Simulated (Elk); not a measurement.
# How RbCl absorbs and reflects light, part 2 of 2

Wanted: where RbCl starts to absorb, how strongly, and its refractive index. The cell comes from an older database entry, whose edges can differ from later determinations, mostly by under a per cent.

Elk 11.2.3 (patched build); DFT, LDA, all-electron APW+lo, Dirac cores, scalar-relativistic bands, independent-particle optical response without local fields.

So far. Step 2 (Ground state): There is a gap, 4.60 eV on this mesh (points off the mesh can give less), so no carriers' term is needed.

The database entry behind the starting cell differs from later determinations by our own check (about 0.5 % short), so it need not match the best structure at ambient conditions.

## 3. Independent particles (continued)

Re ε, E ∥ x against photon energy:

```
photon energy (eV)  Re ε, E ∥ x
                 0         2.62
                 1         2.64
                 2         2.71
                 3         2.84
                 4         3.10
                 5         3.68
                 6         3.73
                 7         3.38
                 8         1.39
                 9         3.01
                10         1.04
                11      -0.0449
                12        0.903
                13         1.24
                14         1.71
                15         1.98
```

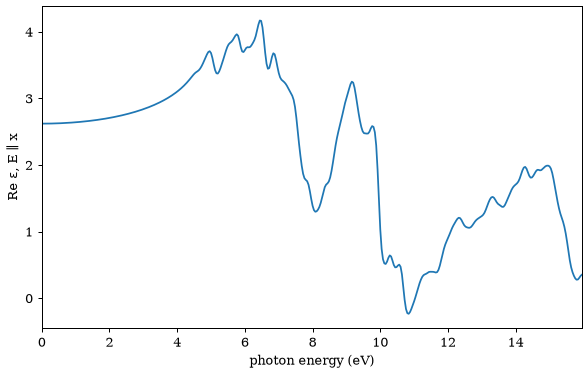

Re ε, E ∥ x against photon energy.

Table of refractive index n and extinction k by photon energy:

```
photon energy (eV)     n        k
                 0  1.62        0
                 2  1.65  0.00425
                 4  1.76   0.0172
                 6  1.95    0.298
                 8  1.45    0.836
                10  1.62     1.26
                12  1.01    0.357
                14  1.36    0.363
```

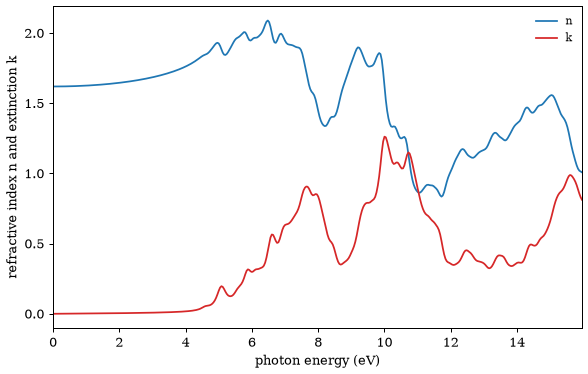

Refractive index n and extinction k, plotted against photon energy.

The loss function −Im 1/ε at q → 0, E ∥ x has structure finer than the step of the table below, so its rows give means over 1 eV, whole bins alone (the curve runs from 0 to 16.0 eV). Peaks (eV: height): 8.2: 0.356, 11.7: 0.928.

Values under the direct gap are tails of Lorentzian lines. The loss function −Im 1/ε at q → 0, E ∥ x by energy loss; means over each step:

```
energy loss (eV)  loss function −Im 1/ε at q → 0, E ∥ x
               1                                 8.9e-4
               2                                0.00192
               3                                0.00338
               4                                0.00704
               5                                 0.0341
               6                                 0.0706
               7                                  0.139
               8                                  0.282
               9                                  0.166
              10                                  0.258
              11                                  0.584
              12                                  0.607
              13                                  0.376
              14                                  0.272
              15                                  0.277
```

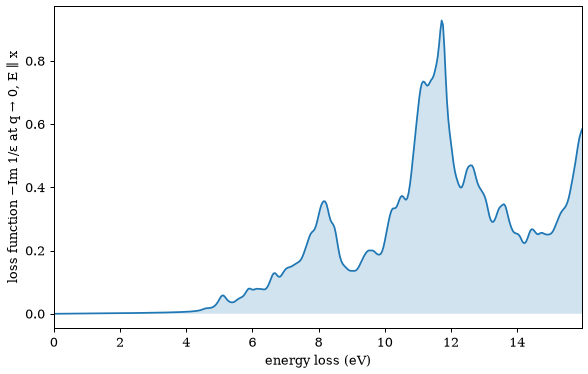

Loss function −Im 1/ε at q → 0, E ∥ x against energy loss.

The reflectivity at normal incidence, E ∥ x has structure finer than the step of the table below, so its rows give means over 0.5 eV, whole bins alone (the curve runs from 0 to 16.0 eV). Peaks (eV: height): 7.56: 16.5, 10.00: 23.4, 10.80: 23.5, 15.64: 17.4.

Table of reflectivity at normal incidence, E ∥ x by photon energy; means over each step:

```
photon energy (eV)  reflectivity at normal incidence, E ∥ x (%)
               0.5                                         5.62
               1.0                                         5.68
               1.5                                         5.79
               2.0                                         5.96
               2.5                                         6.19
               3.0                                         6.52
               3.5                                         6.97
               4.0                                         7.63
               4.5                                         8.67
               5.0                                         9.73
               5.5                                         10.5
               6.0                                         11.6
               6.5                                         13.4
               7.0                                         14.0
               7.5                                         15.6
               8.0                                         12.5
               8.5                                         6.64
               9.0                                         10.4
               9.5                                         14.8
              10.0                                         20.8
              10.5                                         19.7
              11.0                                         18.6
              11.5                                         10.5
              12.0                                         3.64
              12.5                                         4.16
              13.0                                         3.27
              13.5                                         4.20
              14.0                                         4.55
              14.5                                         7.19
              15.0                                         10.9
              15.5                                         15.8
```

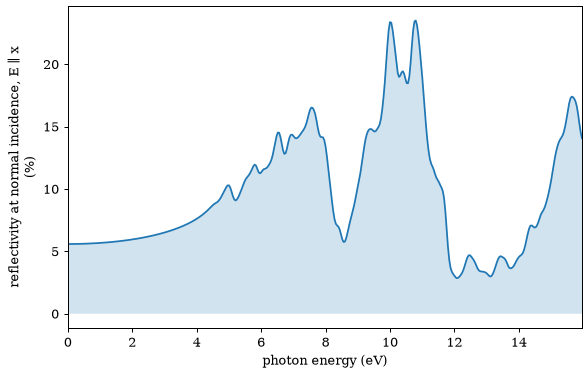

Reflectivity at normal incidence, E ∥ x against photon energy.

From ε follow the optical constants at some laser and lamp lines:

```
wavelength (nm)     n      k  R (%)     1/α
           1550  1.62  0.002    5.6   82 µm
            800  1.63  0.003    5.8   21 µm
            450  1.67  0.007    6.3  5.2 µm
            405  1.69  0.008    6.6  3.9 µm
            308  1.76  0.018    7.7  1.4 µm
            248  1.93  0.164   10.3  120 nm
            193  2.07  0.386   13.6   40 nm
```

Below the direct gap, k and the depth come from the tails of the Lorentzian lines, not from transitions.

Rows near the edge hang on the gap, which this functional as a rule makes too small, and phonon-assisted absorption is left out.

## 4. Summary of results

| Quantity | Value |
| --- | --- |
| electronic dielectric constant ε∞, mean over x, y and z (by symmetry where fewer were run) (independent particles) | 2.62 |
| main peak of Im epsilon, first axis | 9.95 eV |

In words: At this level (LDA, independent particles) RbCl has ε∞ = 2.62 and n = 1.62 at 1550 nm, and Im ε peaks at 10.0 eV. On the mesh the gap is 4.60 eV and the least direct gap 4.60 eV. Distinct maxima of Im ε, read by a parabola through the highest points, lie at 6.60 eV (2.3), 7.57 eV (3.2), 9.95 eV (4.2) and 15.51 eV (2.6). Excitons and phonon-assisted transitions are missing, and so are local fields; LDA gaps are as a rule too small, which pulls the onset down and ε∞ up. The sum runs over mesh points, so small or evenly spaced maxima can still be ripples of the mesh.

What the underlying runs cost (Elk, LDA, LAPW, RbCl, 2 atoms, k-mesh 8×8×8), all on 4 threads of Intel Xeon Platinum 8488C (Sapphire Rapids), shared host:

| run | wall time |
| --- | --- |
| SCF | 8.9 s |
| independent-particle spectrum | 0.74 s |

Each time is that of one step. Some steps read the files of earlier runs, which need not all be listed here.

[Machine, clock and banner lines and Python warnings are left out of the logs.]

[Logs are printed without paths, hosts, clocks, repeated set-up lines and the standing remarks that a program may print on its own settings, such as how far it seeks lower states.]

[Hosts, paths, dates, database ids (printed as entryN), source tags and the programs' standing remarks are cut or masked in the printed files.]
